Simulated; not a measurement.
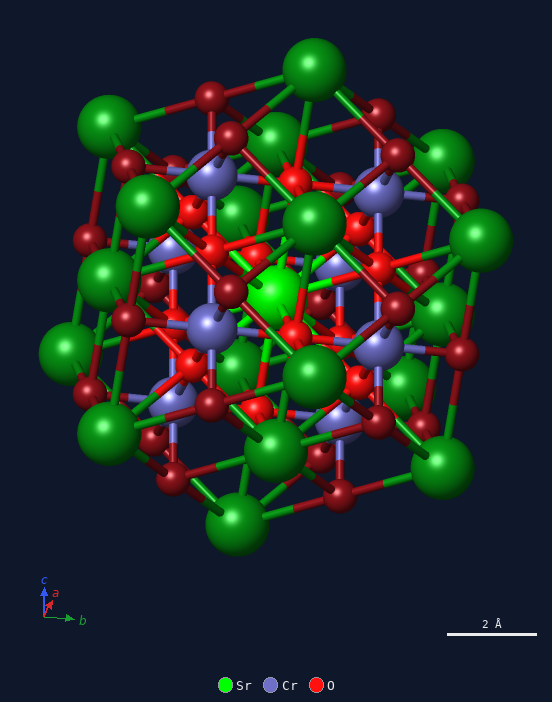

*The input geometry (ball-and-stick view of the cell of the calculation, seen at an oblique angle; neighbours outside the cell are drawn fainter).*

**SrCrO₃: single-point calculation**

The run: single-point calculation of SrCrO₃ (Pm-3m, 5 atoms in the cell). Method and program: DFT PBE+U, scalar-relativistic, plane waves, PAW, Ueff = 3.7 eV on Cr d, spin-polarised.

The structure derives from a Materials Project entry. Figures and captions count atoms from 1; the log counts them from 0 in places.

### Input file
```yaml
crystal:
  lattice:
    - [3.8731616941, 0.0, 0.0]
    - [0.0, 3.8731616941, 0.0]
    - [0.0, 0.0, 3.8731616941]
  atoms:
    - { symbol: Sr, position: [0.5, 0.5, 0.5] }
    - { symbol: Cr, position: [0.0, 0.0, 0.0], spin: 2.15 }
    - { symbol: O, position: [0.5, 0.0, 0.0] }
    - { symbol: O, position: [0.0, 0.5, 0.0] }
    - { symbol: O, position: [0.0, 0.0, 0.5] }
basis:
  ecutwfc: 420
  ecutrho_ratio: 4
kpoints:
  mp_grid: { grid: [6, 6, 6] }
hamiltonian:
  xc: pbe
  hubbard:
    sites:
      - { species: Cr, l: d, u_eff: 3.7, starting_ns: start.occupation_matrices }
    ns_hold: { iters: 6 }
scf:
  occupations: { method: gaussian, width: 0.05 }
  lower_state_search: "off"
output:
  forces: true
  stress: true
  eigenvalues: true
  populations: true
  hubbard: { sites: [{ species: Cr, l: d }] }
magnetization:
  spin_polarized: true
```

Run on 4 threads of Intel Xeon (Granite Rapids), 64 GiB of memory available, shared host.

Launch command:
```bash
dft run input.yaml --threads 4 --pin off --max-ram 10240MiB --backend cpu --events-out ev --progress --plain --runs-dir out
```

### What the program printed
```
Sr: projections on atomic orbitals take those of the free atom [Ar 3d10] 4s2 4p6 5s2, of charge +0.00 (hamiltonian.pseudopotentials.projection_atoms); the dataset's partial waves leave at most 2.8e-6 of an orbital's norm unspanned inside its sphere
Cr: projections on atomic orbitals take those of the free atom [Ne] 3s2 3p6 3d5 4s1, of charge +0.00 (hamiltonian.pseudopotentials.projection_atoms); the dataset's partial waves leave at most 7.0e-7 of an orbital's norm unspanned inside its sphere
O: projections on atomic orbitals take those of the free atom [He] 2s2 2p4, of charge +0.00 (hamiltonian.pseudopotentials.projection_atoms); the dataset's partial waves leave at most 1.9e-8 of an orbital's norm unspanned inside its sphere
hamiltonian.hubbard.sites[].starting_ns: atoms 1 take their starting occupation matrices from start.occupation_matrices, whose run converged (SHA-256 )
Engine: dft, x86_64-unknown-linux-gnu
Pseudopotentials: kind: paw
Pseudopotential: Sr, paw, valence charge 10, recommended cutoff 420 eV (normal), Sr.paw
Pseudopotential: Cr, paw, valence charge 14, recommended cutoff 420 eV (normal), Cr.paw
Pseudopotential: O, paw, valence charge 6, recommended cutoff 420 eV (normal), O.paw
Functional definition: PBE
  parameter kappa = 0.804
  parameter beta = 0.06672455060314922
  exchange = pbe_x(kappa = kappa, mu = beta*pi^2/3)
  correlation = pbe_c(beta = beta)
Crystal: 5 atoms, lattice volume = 58.103 Å³
Basis set: ecut = 420 eV, 1141 PW (Γ), exchange–correlation on 54×54×54 points (8 copies of the dense FFT grid, shifted against one another)
Bands: 28, of which v1, the nominal top of the filled ones, is band 21 counted from 1 (20 counted from 0)
Symmetry: 48 space group operations
Space group: Pm-3m (ITA 221), of the structure as read, at distance tolerance 3.9e-5 Å
Magnetic group: BNS 221.92 (UNI 1594), of the structure as read, at distance tolerance 3.9e-5 Å
k-points: 20 of 216
Non-local potential: Sr, projectors of the file, l = 0: 3, l = 1: 2, l = 2: 2
Non-local potential: Cr, projectors of the file, l = 0: 3, l = 1: 2, l = 2: 3, l = 3: 1
Non-local potential: O, projectors of the file, l = 0: 2, l = 1: 2, l = 2: 1
PAW form: soft (Blöchl's): semilocal exchange-correlation on the pseudo side does not see the compensation charge
PAW one-centre angular grid: Sr, 110 points (default); XC on 64 Gauss nodes
PAW one-centre angular grid: Cr, 590 points (default); XC on 64 Gauss nodes
PAW one-centre angular grid: O, 110 points (default); XC on 64 Gauss nodes
Initial density: superposition of atomic densities (chi_scale 0.1, normalization cell, long waves kept (reshape's long-wave potential 0.00 eV rms))
Starting moments: Σ|m| = 2.15 μB on 1 of 5 sites
Initial wavefunctions: pseudopotential atomic-orbital guess
Functional: x = pbe(κ = 0.804, μ = 0.2195149727645171), c = pbe(β = 0.06672455060314922)
SCF iter   1: F=—  HF=-8626.943121 eV  |F-HF|=—  |Δ(HF+E_count)|=         —  Δρ=6.70e-2 (↑6.70e-2 ↓4.92e-2)  dr2=9.37e0  dr2_m=2.17e-1  M=2.000 μB ∫|m|=2.214 μB  β_m=0.30  ethr=3.10e-3  ⟨swp⟩=7.2  Hψ=5512  notcnv=0
preconditioner: auto → Kerker (q_TF=auto, 2.585 Å⁻¹)  [metal: Δε(μ)=0.008 eV  Ē_g=13.622 eV  σ=0.050 eV  W_gap=0.09  n_scr=18 (ndim 8)  ℏωp=27.6 eV  f_vac=0.000  D(μ)=3.72/eV (n_scr^D=32)]
spin=Collinear: Kerker preconditioning applied to the charge; magnetization (m = ρ↑ − ρ↓) channel mixes plain (no charge-response kernel on spin).
SCF iter   2: F=—  HF=-8625.831794 eV  |F-HF|=—  |Δ(HF+E_count)|=    1.11e0  Δρ=2.98e-2 (↑2.98e-2 ↓2.96e-2)  dr2=2.46e0  dr2_m=9.07e-2  M=2.000 μB ∫|m|=2.404 μB  β_m=1.00  ethr=3.10e-3  ⟨swp⟩=2.5  Hψ=2490  notcnv=0  defer=80
preconditioner: auto → Resta (q_TF=auto, 2.585 Å⁻¹)  ε∞=5.5  [insulator: Δε(μ)=0.078 eV  Ē_g=12.978 eV  σ=0.050 eV  W_gap=0.68  n_scr=18 (ndim 8)  ℏωp=27.6 eV  f_vac=0.000  D(μ)=2.24/eV (n_scr^D=18)  ε∞_Penn≈5.5]
spin=Collinear: Resta preconditioning applied to the charge; magnetization (m = ρ↑ − ρ↓) channel mixes plain (no charge-response kernel on spin).
SCF iter   3: F=—  HF=-8625.547332 eV  |F-HF|=—  |Δ(HF+E_count)|=   2.84e-1  Δρ=1.88e-2 (↑1.88e-2 ↓1.42e-2)  dr2=5.48e-1  dr2_m=3.15e-2  M=2.000 μB ∫|m|=2.643 μB  β_m=1.00  ethr=3.10e-3  ⟨swp⟩=3.0  Hψ=1864  notcnv=0  defer=83
SCF iter   4: F=—  HF=-8625.400227 eV  |F-HF|=—  |Δ(HF+E_count)|=   1.47e-1  Δρ=9.69e-3 (↑9.69e-3 ↓8.67e-3)  dr2=2.56e-1  dr2_m=9.98e-4  M=2.000 μB ∫|m|=2.634 μB  β_m=0.30  ethr=1.31e-3  ⟨swp⟩=3.3  Hψ=2143  notcnv=0  defer=84
SCF iter   5: F=—  HF=-8625.488985 eV  |F-HF|=—  |Δ(HF+E_count)|=   8.88e-2  Δρ=3.03e-2 (↑3.03e-2 ↓1.06e-2)  dr2=1.01e0  dr2_m=5.54e-2  M=2.005 μB ∫|m|=2.941 μB  β_m=1.00  ethr=6.09e-4  ⟨swp⟩=3.1  Hψ=2096  notcnv=0  defer=84
SCF iter   6: F=—  HF=-8625.426687 eV  |F-HF|=—  |Δ(HF+E_count)|=   6.23e-2  Δρ=1.53e-2 (↑1.53e-2 ↓2.27e-3)  dr2=1.53e-1  dr2_m=2.72e-2  M=2.000 μB ∫|m|=2.700 μB  β_m=0.30  ethr=6.09e-4  ⟨swp⟩=2.8  Hψ=2450  notcnv=0  defer=86
SCF iter   7: F=—  HF=-8625.418679 eV  |F-HF|=—  |Δ(HF+E_count)|=   8.01e-3  Δρ=3.48e-3 (↑1.10e-3 ↓3.48e-3)  dr2=7.27e-3  dr2_m=1.85e-3  M=2.000 μB ∫|m|=2.784 μB  β_m=1.00  ethr=3.65e-4  ⟨swp⟩=2.2  Hψ=1555  notcnv=0  defer=90
Mixer restart at iter 7: flushing history
SCF iter   8: F=—  HF=-8625.428481 eV  |F-HF|=—  |Δ(HF+E_count)|=         —  Δρ=6.40e-4 (↑2.98e-4 ↓6.40e-4)  dr2=3.12e-4  dr2_m=3.58e-5  M=2.000 μB ∫|m|=2.773 μB  β_m=0.30  ethr=1.73e-5  ⟨swp⟩=1.2  Hψ=1094  notcnv=0  defer=90
SCF iter   9: F=—  HF=-8625.431291 eV  |F-HF|=—  |Δ(HF+E_count)|=   2.81e-3  Δρ=4.79e-4 (↑4.79e-4 ↓1.84e-4)  dr2=9.38e-5  dr2_m=3.75e-5  M=2.000 μB ∫|m|=2.771 μB  β_m=0.30  ethr=7.43e-7  ⟨swp⟩=2.3  Hψ=1742  notcnv=0  defer=90
Mixer restart at iter 9: flushing history
spin-set hold released at iteration 9 (site moments contracting): the magnetisation degrees of freedom join the quasi-Newton model from the next iteration; the mixer history was flushed
SCF iter  10: F=—  HF=-8625.432728 eV  |F-HF|=—  |Δ(HF+E_count)|=   1.44e-3  Δρ=1.86e-4 (↑1.86e-4 ↓1.44e-4)  dr2=1.45e-5  dr2_m=5.39e-6  M=2.000 μB ∫|m|=2.775 μB  β_m=0.65  ethr=2.23e-7  ⟨swp⟩=2.1  Hψ=1453  notcnv=0  defer=90
SCF iter  11: F=—  HF=-8625.434325 eV  |F-HF|=—  |Δ(HF+E_count)|=   1.60e-3  Δρ=7.37e-4 (↑7.37e-4 ↓4.88e-4)  dr2=8.37e-4  dr2_m=1.22e-5  M=2.000 μB ∫|m|=2.776 μB  β_m=0.48  ethr=3.44e-8  ⟨swp⟩=2.5  Hψ=1978  notcnv=0  defer=90
SCF iter  12: F=—  HF=-8625.434216 eV  |F-HF|=—  |Δ(HF+E_count)|=   1.09e-4  Δρ=1.83e-4 (↑1.83e-4 ↓1.07e-4)  dr2=3.28e-6  dr2_m=1.10e-5  M=2.000 μB ∫|m|=2.782 μB  β_m=0.74  ethr=3.44e-8  ⟨swp⟩=2.4  Hψ=1905  notcnv=0  defer=90
SCF iter  13: F=—  HF=-8625.434223 eV  |F-HF|=—  |Δ(HF+E_count)|=   7.35e-6  Δρ=6.88e-5 (↑6.88e-5 ↓2.84e-5)  dr2=1.46e-6  dr2_m=1.12e-6  M=2.000 μB ∫|m|=2.783 μB  β_m=0.87  ethr=7.80e-9  ⟨swp⟩=2.3  Hψ=1751  notcnv=0  defer=90
SCF iter  14: F=—  HF=-8625.434224 eV  |F-HF|=—  |Δ(HF+E_count)|=   3.98e-7  Δρ=1.54e-5 (↑1.54e-5 ↓4.61e-6)  dr2=1.79e-7  dr2_m=1.85e-8  M=2.000 μB ∫|m|=2.784 μB  β_m=0.82  ethr=3.48e-9  ⟨swp⟩=2.1  Hψ=1720  notcnv=0  defer=90
SCF iter  15: F=-8625.434224 eV  HF=-8625.434224 eV  |F-HF|=7.31e-10  |Δ(HF+E_count)|=   2.22e-8  Δρ=3.74e-6 (↑3.74e-6 ↓3.21e-6)  dr2=3.83e-9  dr2_m=5.15e-9  M=2.000 μB ∫|m|=2.784 μB  ethr=2.38e-10  ⟨swp⟩=10.9  Hψ=4374  notcnv=0
SCF 1 converged in 15 iterations: F = -8625.434224 eV  dr2 = 3.83e-9
  greatest PAW one-centre occupation: 1.000 electrons in one spin orbital (limit 2), on the Cr atom at site 1 (counted from 0), in its partial waves of l = 0
```

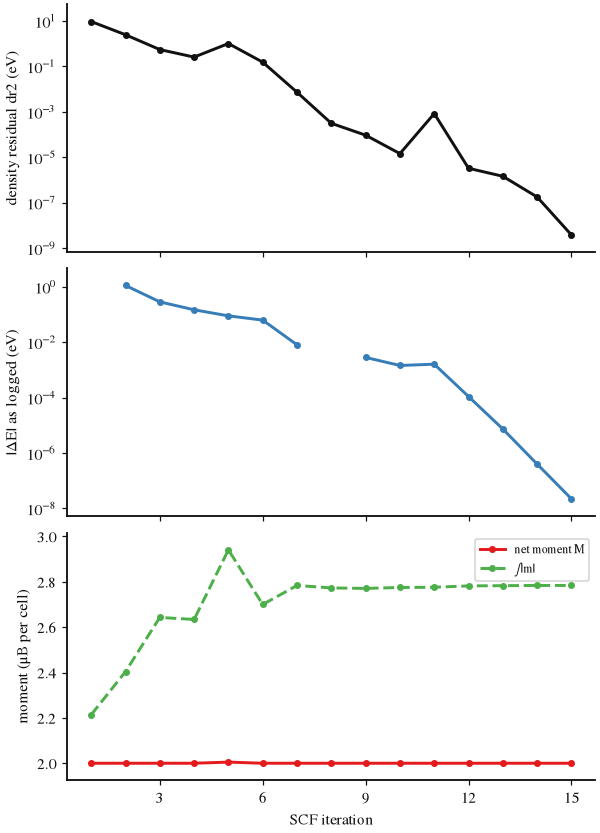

*Convergence of the self-consistent field: density residual dr2, size of the energy change and magnetic moment against the SCF iteration.*

The residual falls unevenly and jumps up by a factor of two or more 2 times on the way down. The net moment stays at 2.0 μB per cell.

```
SCF converged after 15 iterations
Magnetization: 2.0000 μB (22.0000 up, 20.0000 down)
Absolute magnetization: 2.7837 μB (∫|ρ↑−ρ↓|, with the PAW one-centre terms)
Spin contamination: 0.2554 ħ² per cell (⟨S²⟩ above its minimum at these occupations)
Per-site moments (μB) at R_I (Å): [(0.0010044280906589189, 1.1297297956436607), (1.958612331186838, 0.7988395994081251), (-0.11846035451970291, 0.7988395994081251), (-0.11846035451970283, 0.7988395994081251), (-0.11846035451970284, 0.7988395994081251)]
Free energy (F): -8625.434224 eV
Harris-Foulkes:  -8625.434224 eV  (|F-HF|=7.31e-10)
Internal energy: -8625.428637 eV  (E = F + TS)
E sigma→0 (E₀):  -8625.431430 eV
Entropy (-TS):   -0.005587 eV (-1.117 meV/atom)
Fermi energy:    10.319520 eV
--- Per-component energies (eV) ---
  E_band       = -281.005101
  E_kinetic    = 1110.913331
  E_local      = -3200.439416  (includes V_loc(G=0)·N_el)
  E_nonlocal   = 422.497204
  E_hartree    = 1196.542123
  E_xc         = -535.365533
  E_vxc        = -624.023900  (∫ρ·V_xc dr)
  E_hubbard    = 2.951376  (on-site DFT+U / exact-exchange correction)
  E_vhub       = -2.124371  (the Hubbard potential's part of the band-sum identity)
  E_paw        = -4360.736628  (= ΣΔE_a)
  E_vpaw       = -380.916540  (= ΣTr[D̂ρ^β])
  E_aug_tail   = 0.007981  (compensation charges beyond the density's cutoff)
  E_ewald      = -3261.799075
  E_smearing   = -0.005587  (= −TS)
  E_closure    = -0.000000  (closes the sum)
  Σ components = -8625.434224   (vs F -8625.434224, Δ=0.00e0)
--- Specified on-site occupations, and those of the state reported ---
  electrons in the specified blocks: 4.3406 specified, 4.3390 found
  site 1 (l=d) ↑: largest change of an orbital's occupation 0.0009; electrons 3.3334 specified, 3.3357 found; spectral distance 0.0015
  site 1 (l=d) ↓: largest change of an orbital's occupation 0.0008; electrons 1.0072 specified, 1.0033 found; spectral distance 0.0017
--- Forces (eV/Å), atoms counted from 1 ---
  atom   1  Sr     0.00000000    -0.00000000    -0.00000000
  atom   2  Cr    -0.00000000     0.00000000    -0.00000000
  atom   3  O      0.00000000    -0.00000000    -0.00000000
  atom   4  O      0.00000000     0.00000000     0.00000000
  atom   5  O      0.00000000     0.00000000     0.00000000
  max |Σ_I F_I| component: 2.91e-29 eV/Å
--- Stress (GPa, compression-positive) ---
       -0.000881       0.000000       0.000000
       -0.000000      -0.000881       0.000000
        0.000000       0.000000      -0.000881
  P = ⅓ Tr σ = -0.0009 GPa (-0.009 kbar)
--- Band table (eV; the first three rows and the last of 40) ---
  k-point 0 ↑: bands = ["-62.9200", "-34.2125", "-34.2125", "-34.2125", "-22.4422", "-7.5925", "-6.2264", "-6.2264", "-4.4447", "-4.4447", "-4.4447", "6.6924", "6.6924", "6.6924", "7.5094", "7.5094", "7.5094", "9.0179", "9.0179", "9.0179", "9.7584", "9.7584", "9.7584", "11.5710", "11.5710", "15.7045", "15.7045", "16.5861"]
  k-point 1 ↑: bands = ["-62.9200", "-34.2149", "-34.2123", "-34.2123", "-22.4355", "-7.5929", "-6.3062", "-6.2167", "-4.4322", "-4.4322", "-4.2677", "6.2828", "6.5891", "6.5891", "7.2164", "7.2164", "7.5215", "8.7835", "8.9270", "9.2536", "9.2536", "9.8808", "9.8808", "11.5778", "12.4592", "16.1535", "16.1812", "17.2347"]
  k-point 2 ↑: bands = ["-62.9196", "-34.2198", "-34.2120", "-34.2120", "-22.4220", "-7.6427", "-6.3429", "-6.1973", "-4.4070", "-4.4070", "-3.9829", "5.5340", "6.3647", "6.3647", "6.8604", "6.8604", "7.5460", "7.9972", "8.3740", "9.3119", "9.3119", "10.3458", "10.3458", "11.5885", "13.4744", "17.1358", "17.1896", "18.3997"]
  k-point 19 ↓: bands = ["-60.4072", "-31.7716", "-31.7716", "-31.7716", "-22.3731", "-6.4473", "-6.4473", "-6.4473", "-4.7065", "-4.7065", "-4.7065", "4.6086", "5.9542", "5.9542", "6.6725", "6.6725", "6.6725", "9.9990", "9.9990", "9.9990", "14.5750", "14.5750", "14.5750", "16.9054", "16.9054", "17.2824", "17.2824", "17.2824"]
Occupation matrices written to [file]
--- Löwdin populations: 5 sites ---
  site symbol       q [e]    m [muB]
     0     Sr      8.2619     0.0210
     1     Cr     12.7529     2.3454
     2      O      6.8744    -0.1407
     3      O      6.8744    -0.1407
     4      O      6.8744    -0.1407
  spilling = 0.008619 (of n_electrons = 42.000000)
--- Occupation matrices: 1 shell (run DFT+U table (all-electron-ortho-atomic); ε = 3.28e-3) ---
  Cr1 d_3D: site group Oh (m-3m)
  Cr1 d_3D up     Tr n = 3.3357  λ = 0.372 0.372 0.864 0.864 0.864  [2× z2 0.50 (Eg 1.00) Eg(1.00) | 3× xz 0.33 (T2g 1.00) T2g(1.00)]
  Cr1 d_3D dn     Tr n = 1.0033  λ = 0.142 0.142 0.142 0.289 0.289  [3× xz 0.33 (T2g 1.00) T2g(1.00) | 2× z2 0.50 (Eg 1.00) Eg(1.00)]
  specified occupation → Cr1 d_3D up: matrix, ‖Δ‖_F = 0.0015, Tr Δ = -0.0023, displaced = 0.0015, d_λ = 0.0015; orbital distance = 0.0000
  specified occupation → Cr1 d_3D dn: matrix, ‖Δ‖_F = 0.0017, Tr Δ = +0.0039, displaced = 0.0019, d_λ = 0.0017; orbital distance = 0.0000
  Tr n, λ and their labels are of the run-group-symmetrised matrices; stabiliser: 48 of 96 elements of G0×{1,Θ} (closed), max defect 1.7e-15 at τ = 6.9e-4
```

### File populations.tsv
```
# site	symbol	l	j	q_up	q_dn
# orbitals = lowdin
# n_electrons = 42.000000
# spilling = 0.008619
# projection_atom_Sr: [Ar 3d10] 4s2 4p6 5s2
# projection_atom_Cr: [Ne] 3s2 3p6 3d5 4s1
# projection_atom_O: [He] 2s2 2p4
0	Sr	0_4S	-	0.979329	0.976837
0	Sr	0_5S	-	0.174877	0.155608
0	Sr	1_4P	-	2.987258	2.988008
1	Cr	0_3S	-	0.994751	0.994977
1	Cr	0_4S	-	0.223620	0.209709
1	Cr	1_3P	-	2.993235	2.994383
1	Cr	2_3D	-	3.337520	1.004704
2	O	0_2S	-	0.897397	0.899942
2	O	1_2P	-	2.469458	2.607602
3	O	0_2S	-	0.897397	0.899942
3	O	1_2P	-	2.469458	2.607602
4	O	0_2S	-	0.897397	0.899942
4	O	1_2P	-	2.469458	2.607602
```

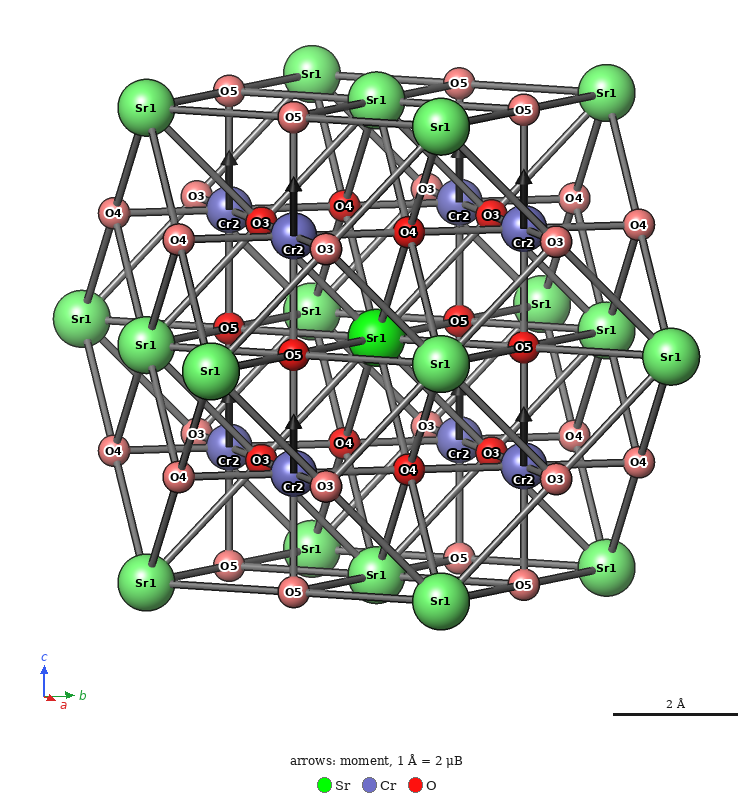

*Magnetic moments of the sites as black arrows (ball-and-stick view of the cell of the calculation, seen slightly off an axis; neighbours outside the cell are drawn fainter; atoms are numbered from 1 in the order of the input); small moments hardly show. The run is collinear, so the axis drawn is arbitrary.*

Site moments: Cr2 (1.96 μB); all 3 O atoms (−0.12 μB). They are counted near the atoms and needn't add up to the moment of the cell.

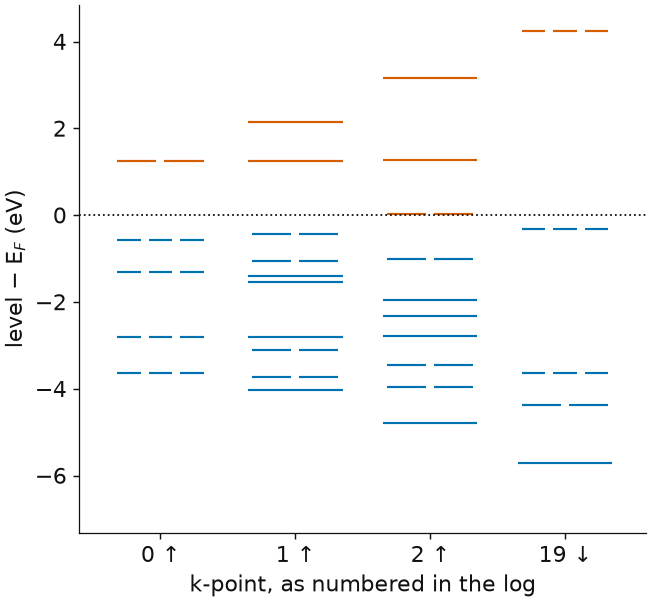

*Kohn–Sham levels near the Fermi level (dotted) at the few k-points that the log prints; levels within 0.02 eV of each other stand side by side.*

The system is metallic on the full mesh.

### Key numbers

| quantity | value |
| --- | --- |
| outcome | converged |
| space group (tolerance 0.01 Å) | Pm-3m (221) |
| electrons treated | 42 |
| free energy | −8625.4342 eV |
| Fermi energy | 10.320 eV |
| gap on the k-point mesh | none (metallic) |
| net moment of the cell | 2.00 μB |
| integrated absolute moment | 2.78 μB |
| pressure | 0.00 GPa |
| largest force (length of the vector) | under 0.001 eV/Å |
| wall time | 2 s (CPU time 6.2 s) |
| peak memory | 0.45 GiB |
